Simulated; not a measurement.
## Single-point calculation, with input and output: NbN

System: NbN (Fm-3m, 2 atoms in the cell).
Method: DFT, PBE, plane waves, PAW, no spin polarisation.

The structure derives from an entry of the Crystallography Open Database.

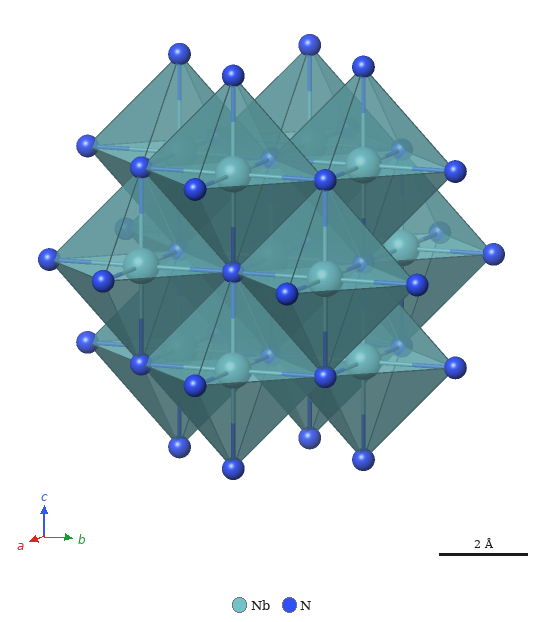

Fig. 1: The structure (polyhedral view of the cell 4 times as large as that of the calculation, set on its symmetry axes, seen slightly off an axis; polyhedra are completed across the faces of the cell).

The input
```yaml
crystal:
  lattice:
    - [0.0, 2.2843461955, 2.2843461955]
    - [2.2843461955, 0.0, 2.2843461955]
    - [2.2843461955, 2.2843461955, 0.0]
  atoms:
    - { symbol: Nb, position: [0.5, 0.5, 0.5] }
    - { symbol: "N", position: [0.0, 0.0, 0.0] }
basis:
  ecutwfc: 420
kpoints:
  mp_grid: { grid: [6, 6, 6] }
hamiltonian:
  xc: pbe
scf:
  occupations: { method: fermi_dirac, width: 0.15 }
output:
  forces: true
  stress: true
  eigenvalues: true
  write_density: true
  write_potential: true
  elf: true
  volumetric_format: npy
```

Command:
```bash
dft run input.yaml --threads 1 --pin off --max-ram 2560MiB --backend cpu --events-out ev --progress --plain --runs-dir out
```

The program's output
```
Engine: dft, x86_64-unknown-linux-gnu
Pseudopotentials: kind: paw
Pseudopotential: Nb, paw, valence charge 13, recommended cutoff 420 eV (normal), Nb.paw
Pseudopotential: N, paw, valence charge 5, recommended cutoff 420 eV (normal), N.paw
Functional definition: PBE
  parameter kappa = 0.804
  parameter beta = 0.06672455060314922
  exchange = pbe_x(kappa = kappa, mu = beta*pi^2/3)
  correlation = pbe_c(beta = beta)
Crystal: 2 atoms, lattice volume = 23.841 Å³
Basis set: ecut = 420 eV, 459 PW (Γ), exchange–correlation on 48×48×48 points (8 copies of the dense FFT grid, shifted against one another)
Bands: 13, of which v1, the nominal top of the filled ones, is band 9 counted from 1 (8 counted from 0)
Symmetry: 48 space group operations
Space group: Fm-3m (ITA 225), of the structure as read, at distance tolerance 2.9e-5 Å
k-points: 16 of 216
Non-local potential: Nb, projectors of the file, l = 0: 3, l = 1: 2, l = 2: 2, l = 3: 1
Non-local potential: N, projectors of the file, l = 0: 2, l = 1: 2, l = 2: 1
PAW form: soft (Blöchl's): semilocal exchange-correlation on the pseudo side does not see the compensation charge
PAW one-centre angular grid: Nb, 590 points (default); XC on 64 Gauss nodes
PAW one-centre angular grid: N, 110 points (default); XC on 64 Gauss nodes
Initial density: superposition of atomic densities (neutral atoms: chi_scale 0, normalization atom), corrected by the library's trained network
Initial wavefunctions: pseudopotential atomic-orbital guess
Functional: x = pbe(κ = 0.804, μ = 0.2195149727645171), c = pbe(β = 0.06672455060314922)
SCF iter   1: F=—  HF=-4938.030213 eV  |F-HF|=—  |Δ(HF+E_count)|=         —  Δρ=1.92e-3  dr2=4.03e-4  ethr=1.77e-3  ⟨swp⟩=5.3  Hψ=2411  notcnv=0  defer=1
automatic band count: the SCF goes on with 17 bands, as 13 were too few: the levels above may hold too much charge
preconditioner: auto → none  [metal: Δε(μ)=0.107 eV  Ē_g=13.704 eV  σ=0.150 eV  W_gap=0.18  n_scr=8 (ndim 8)  ℏωp=24.0 eV  f_vac=0.000  D(μ)=1.41/eV (n_scr^D=14)  sad-step TF]
SCF iter   2: F=—  HF=-4938.030131 eV  |F-HF|=—  |Δ(HF+E_count)|=   8.21e-5  Δρ=1.15e-3  dr2=1.74e-4  ethr=2.24e-6  ⟨swp⟩=2.5  Hψ=510  notcnv=0  defer=1
SCF iter   3: F=—  HF=-4938.030195 eV  |F-HF|=—  |Δ(HF+E_count)|=   6.44e-5  Δρ=2.38e-4  dr2=8.80e-6  ethr=9.64e-7  ⟨swp⟩=2.0  Hψ=347  notcnv=0  defer=1
SCF iter   4: F=—  HF=-4938.030188 eV  |F-HF|=—  |Δ(HF+E_count)|=   7.64e-6  Δρ=5.81e-5  dr2=2.67e-7  ethr=4.89e-8  ⟨swp⟩=2.4  Hψ=415  notcnv=0  defer=1
iter 5 did not close the SCF: its close was put off for the readings that it lacked (scf_convergence_deferred on its scf_iter line)
SCF iter   5: F=-4938.030188 eV  HF=-4938.030188 eV  |F-HF|=1.73e-8  |Δ(HF+E_count)|=   1.74e-8  Δρ=1.03e-5  dr2=2.17e-8  ethr=1.48e-9  ⟨swp⟩=2.1  Hψ=406  notcnv=0  defer=1
SCF iter   6: F=-4938.030188 eV  HF=-4938.030188 eV  |F-HF|=1.26e-9  |Δ(HF+E_count)|=   4.24e-9  Δρ=3.43e-6  dr2=1.59e-9  ethr=1.21e-10  ⟨swp⟩=5.9  Hψ=1279  notcnv=0
SCF 1 converged in 6 iterations: F = -4938.030188 eV  dr2 = 1.59e-9
  greatest PAW one-centre occupation: 0.998 electrons in one spin orbital (limit 2), on the Nb atom at site 0 (counted from 0), in its partial waves of l = 0
```

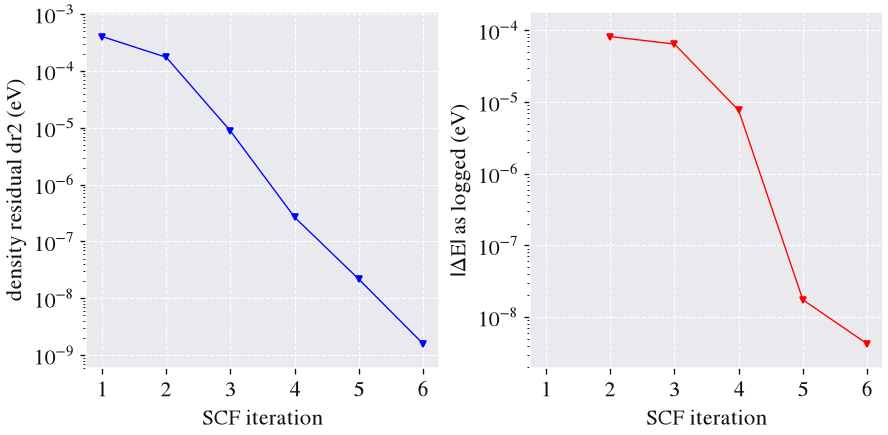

Fig. 2: Convergence of the self-consistent field: density residual dr2 and size of the energy change against the SCF iteration. The residual falls at every step.

```
SCF converged after 6 iterations
Free energy (F): -4938.030188 eV
Harris-Foulkes:  -4938.030188 eV  (|F-HF|=1.26e-9)
Internal energy: -4937.926226 eV  (E = F + TS)
E sigma→0 (E₀):  -4937.978207 eV
Entropy (-TS):   -0.103962 eV (-51.981 meV/atom)
Fermi energy:    18.042308 eV
--- Per-component energies (eV) ---
  E_band       = -51.156212
  E_kinetic    = 520.338801
  E_local      = -803.394155  (includes V_loc(G=0)·N_el)
  E_nonlocal   = 163.510388
  E_hartree    = 240.707162
  E_xc         = -234.646033
  E_vxc        = -288.129887  (∫ρ·V_xc dr)
  E_paw        = -3199.482455  (= ΣΔE_a)
  E_vpaw       = -124.894873  (= ΣTr[D̂ρ^β])
  E_aug_tail   = 0.000100  (compensation charges beyond the density's cutoff)
  E_ewald      = -1624.960035
  E_smearing   = -0.103962  (= −TS)
  E_closure    = -0.000000  (closes the sum)
  Σ components = -4938.030188   (vs F -4938.030188, Δ=0.00e0)
--- Forces (eV/Å), atoms counted from 1 ---
  atom   1  Nb     0.00000000    -0.00000000    -0.00000000
  atom   2  N     -0.00000000     0.00000000    -0.00000000
  max |Σ_I F_I| component: 2.39e-29 eV/Å
--- Stress (GPa, compression-positive) ---
      -23.385556      -0.000000       0.000000
       -0.000000     -23.385556      -0.000000
        0.000000       0.000000     -23.385556
  P = ⅓ Tr σ = -23.3856 GPa (-233.856 kbar)
--- Band table (eV; the first three rows and the last of 16) ---
  k-point 0: bands = ["-38.4203", "-14.1774", "-14.1774", "-14.1774", "1.2089", "15.0641", "15.0641", "15.0641", "16.3198", "16.3198", "16.3198", "17.8994", "17.8994", "20.3003", "27.4752", "38.7923", "38.7923"]
  k-point 1: bands = ["-38.4006", "-14.3562", "-14.1936", "-14.1936", "1.6586", "13.1129", "13.6737", "13.6737", "16.9807", "16.9807", "17.0861", "19.7268", "19.7268", "21.6860", "28.7416", "35.5821", "36.2569"]
  k-point 2: bands = ["-38.3608", "-14.6978", "-14.2259", "-14.2259", "2.6457", "10.7810", "12.2756", "12.2756", "18.3076", "18.3502", "18.3502", "22.4169", "22.4169", "23.1207", "29.2540", "31.9750", "31.9750"]
  k-point 15: bands = ["-38.3149", "-14.6647", "-14.4902", "-14.4182", "2.3057", "12.4471", "12.5203", "12.6803", "16.5305", "19.2272", "20.3243", "20.5333", "21.6688", "27.5130", "27.6119", "30.3399", "32.7996"]
```

Results in brief

- outcome: converged
- space group (tolerance 0.01 Å): Fm-3m (225)
- electrons treated: 18
- free energy: −4938.0302 eV
- Fermi energy: 18.042 eV
- gap on the k-point mesh: none (metallic)
- pressure: −23.39 GPa
- largest force (length of the vector): under 0.001 eV/Å
- hardware: 1 thread of Intel Xeon (Granite Rapids), 64 GiB of memory available, shared host
- wall time: 0.61 s
- peak memory: 0.33 GiB

Notes

Settings chosen away from the usual ones: volume x 1.10. These settings are looser than, or depart from, a standard set-up, so the numbers are not reference values for this system. Results for this metal are sensitive to the k-point mesh.
